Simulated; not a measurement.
# The crystal structure of Li₃Bi

Li₃Bi in the cubic space group Fm3̄m; a = 6.654 Å. This is the relaxed structure, by PBEsol.

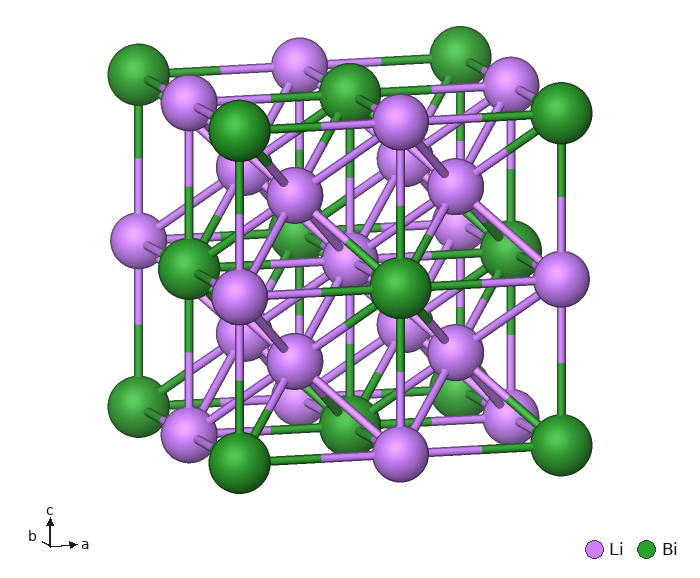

Of the 12 Li atoms in the cell, 8 have four Bi and four Li neighbours, 2.88 Å away, at the corners of a regular cube. The other 4 have eight Li and six Bi neighbours, eight at 2.88 Å and six at 3.33 Å. Around each Bi lie eight Li, at the corners of a regular cube, 2.88 Å away.

The conventional cell holds 4 formula units in 294.6 Å³, which makes a density of 5.18 g/cm³. Whether Li₃Bi takes this structure at room conditions isn't tested here.

Run time: 5.5 s on 4 threads of Arm Neoverse V2, shared host (cell relaxation, PBEsol, Li3Bi, 4 atoms, k-mesh 8×8×8, cutoff 1006.8 eV).
